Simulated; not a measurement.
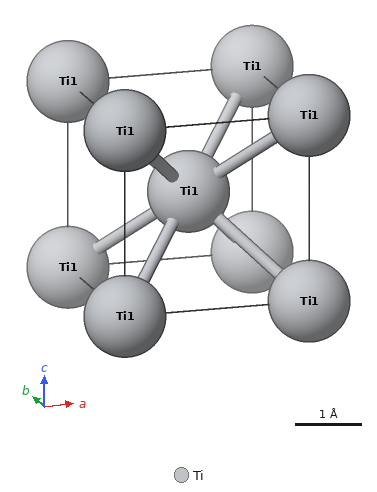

Fig. 1: The input geometry (ball-and-stick view of the cell 2 times as large as that of the calculation, set on its symmetry axes, seen slightly off an axis; atoms are numbered from 1 in the order of the input).

## Run report: Ti, single-point calculation

- system: Ti (Im-3m, 1 atom in the cell)
- method: DFT, PBE, plane waves, PAW, no spin polarisation

The structure derives from an entry of the Crystallography Open Database. Figures and captions count atoms from 1; the log counts them from 0 in places.

The program's output
```
Engine: dft, x86_64-unknown-linux-gnu
Pseudopotentials: kind: paw
Pseudopotential: Ti, paw, valence charge 12, recommended cutoff 420 eV (normal), Ti.paw
Functional definition: PBE
  parameter kappa = 0.804
  parameter beta = 0.06672455060314922
  exchange = pbe_x(kappa = kappa, mu = beta*pi^2/3)
  correlation = pbe_c(beta = beta)
Crystal: 1 atoms, lattice volume = 12.846 Å³
Basis set: ecut = 420 eV, 249 PW (Γ), exchange–correlation on 36×36×36 points (8 copies of the dense FFT grid, shifted against one another)
Bands: 10, of which v1, the nominal top of the filled ones, is band 6 counted from 1 (5 counted from 0)
Symmetry: 48 space group operations
Space group: Im-3m (ITA 229), of the structure as read, at distance tolerance 2.3e-5 Å
k-points: 256 of 8000
Non-local potential: Ti, projectors of the file, l = 0: 3, l = 1: 2, l = 2: 3, l = 3: 1
PAW form: soft (Blöchl's): semilocal exchange-correlation on the pseudo side does not see the compensation charge
PAW one-centre angular grid: Ti, 590 points (default); XC on 64 Gauss nodes
Initial density: superposition of atomic densities (neutral atoms: chi_scale 0, normalization atom), corrected by the library's trained network
Initial wavefunctions: pseudopotential atomic-orbital guess
Functional: x = pbe(κ = 0.804, μ = 0.2195149727645171), c = pbe(β = 0.06672455060314922)
SCF iter   1: F=—  HF=-2498.997789 eV  |F-HF|=—  |Δ(HF+E_count)|=         —  Δρ=4.38e-3  dr2=7.02e-4  ethr=1.77e-3  ⟨swp⟩=4.7  Hψ=9576  notcnv=0
preconditioner: auto → none  [metal: Δε(μ)=0.023 eV  Ē_g=5.551 eV  σ=0.050 eV  W_gap=0.25  n_scr=0 (ndim 8)  ℏωp=20.7 eV  f_vac=0.000  D(μ)=1.32/eV (n_scr^D=18)]
iter 2 solved again at ethr=6.71e-8 eV; its pass at ethr=5.85e-6 eV (dr2=8.05e-6 eV) is discarded
SCF iter   2: F=—  HF=-2498.997889 eV  |F-HF|=—  |Δ(HF+E_count)|=   1.00e-4  Δρ=2.95e-4  dr2=9.56e-6  ethr=6.71e-8  ⟨swp⟩=3.2  Hψ=9588  notcnv=0
SCF iter   3: F=—  HF=-2498.997886 eV  |F-HF|=—  |Δ(HF+E_count)|=   2.76e-6  Δρ=1.07e-4  dr2=9.42e-7  ethr=6.71e-8  ⟨swp⟩=3.6  Hψ=5710  notcnv=0
SCF iter   4: F=—  HF=-2498.997885 eV  |F-HF|=—  |Δ(HF+E_count)|=   4.95e-7  Δρ=2.06e-6  dr2=1.88e-10  ethr=7.85e-9  ⟨swp⟩=2.0  Hψ=4121  notcnv=0
Mixer restart at iter 4: flushing history
iteration 5: the input's own smearing fills from here on; a Gaussian of 0.05 eV has filled iterations ahead of it
SCF iter   5: F=—  HF=-2498.997024 eV  |F-HF|=—  |Δ(HF+E_count)|=         —  Δρ=7.10e-5  dr2=5.30e-7  ethr=1.57e-12  ⟨swp⟩=4.1  Hψ=7229  notcnv=0
SCF iter   6: F=-2498.997024 eV  HF=-2498.997024 eV  |F-HF|=6.96e-9  |Δ(HF+E_count)|=   1.39e-7  S|Δr|=    0.00e0  Δρ=2.67e-5  dr2=2.48e-8  ethr=1.57e-12  ⟨swp⟩=5.1  Hψ=8564  notcnv=0
SCF 1 converged in 6 iterations: F = -2498.997024 eV  dr2 = 2.48e-8
  Residual-converged pass: ⟨swp⟩=1.1  Hψ=2576  notcnv=0  max |occ|·‖R‖ = 6.5e-6 eV (tolerance 6.7e-6 eV)  dr2=2.48e-8  dr2_onsite=1.54e-8  max |Δocc| = 2.3e-12
  greatest PAW one-centre occupation: 0.999 electrons in one spin orbital (limit 2), on the Ti atom at site 0 (counted from 0), in its partial waves of l = 0
SCF converged after 6 iterations
Stability not checked: this state was not tested for a lower state beside it, because cold or Methfessel-Paxton smearing, or corrected tetrahedra, fill the levels in a way that the test cannot read (fill_not_monotonic; see scf.lower_state_search)
Free energy (F): -2498.997024 eV
Harris-Foulkes:  -2498.997024 eV  (|F-HF|=6.96e-9)
Internal energy: -2498.997183 eV  (E = F + TS)
E sigma→0 (E₀):  -2498.997064 eV
Entropy (-TS):   0.000159 eV (0.159 meV/atom)
Fermi energy:    18.522311 eV
--- Per-component energies (eV) ---
  E_band       = -88.317330
  E_kinetic    = 282.348765
  E_local      = -644.846208  (includes V_loc(G=0)·N_el)
  E_nonlocal   = 9.963087
  E_hartree    = 282.109684
  E_xc         = -100.183617
  E_vxc        = -125.646312  (∫ρ·V_xc dr)
  E_paw        = -1049.704147  (= ΣΔE_a)
  E_vpaw       = -174.354726  (= ΣTr[D̂ρ^β])
  E_aug_tail   = 0.000134  (compensation charges beyond the density's cutoff)
  E_ewald      = -1278.684881
  E_smearing   = 0.000159  (= −TS)
  E_closure    = -0.000000  (closes the sum)
  Σ components = -2498.997024   (vs F -2498.997024, Δ=0.00e0)
--- Forces (eV/Å), atoms counted from 1 ---
  atom   1  Ti     0.00000000    -0.00000000    -0.00000000
  max |Σ_I F_I| component: 2.24e-30 eV/Å
--- Stress (GPa, compression-positive) ---
       50.102282      -0.000000      -0.000000
       -0.000000      50.102282       0.000000
        0.000000       0.000000      50.102282
  P = ⅓ Tr σ = 50.1023 GPa (501.023 kbar)
--- Band table (eV; the first three rows and the last of 256) ---
  k-point 0: bands = ["-37.5310", "-12.8202", "-12.8202", "-12.8202", "12.2260", "19.6965", "19.6965", "19.6965", "22.2203", "22.2203"]
  k-point 1: bands = ["-37.5208", "-12.8653", "-12.8330", "-12.8208", "12.3417", "19.6351", "19.6810", "19.7899", "22.1406", "22.2230"]
  k-point 2: bands = ["-37.4913", "-12.9949", "-12.8701", "-12.8225", "12.6775", "19.4610", "19.6160", "20.0656", "21.9535", "22.2339"]
  k-point 255: bands = ["-36.8222", "-13.9367", "-13.9367", "-13.9367", "15.0968", "15.0968", "24.0854", "24.0854", "24.0854", "29.8080"]
```

The run was set up as follows.

Input
```yaml
crystal:
  lattice:
    - [-1.4753691086, 1.4753691086, 1.4753691086]
    - [1.4753691086, -1.4753691086, 1.4753691086]
    - [1.4753691086, 1.4753691086, -1.4753691086]
  atoms:
    - { symbol: Ti, position: [0.0, 0.0, 0.0] }
basis:
  ecutwfc: 420
kpoints:
  mp_grid: { grid: [20, 20, 20] }
hamiltonian:
  xc: pbe
scf:
  occupations: { method: methfessel_paxton, width: 0.05 }
  algorithm: direct_min
output:
  forces: true
  eigenvalues: true
  stress: true
```

Launched with:
```bash
dft run input.yaml --threads 1 --pin off --max-ram 2560MiB --backend cpu --events-out ev --progress --plain --runs-dir out
```

Results in brief

| quantity | value |
| --- | --- |
| outcome | converged |
| space group (tolerance 0.01 Å) | Im-3m (229) |
| electrons treated | 12 |
| free energy | −2498.9970 eV |
| Fermi energy | 18.522 eV |
| gap on the k-point mesh | none (metallic) |
| pressure | 50.10 GPa |
| largest force (length of the vector) | under 0.001 eV/Å |
| hardware | 1 thread of Intel Xeon @ 2.70GHz, 189 GiB of memory available, shared host |
| wall time | 7.2 s |
| peak memory | 0.38 GiB |

Settings chosen away from the usual ones: scf.algorithm set to direct_min; scf.occupations.method set to methfessel_paxton (from gaussian); scf.occupations.width set to 0.05 (from 0.1). The cell is under a pressure of 50 GPa at this level, so it is not at its equilibrium volume.
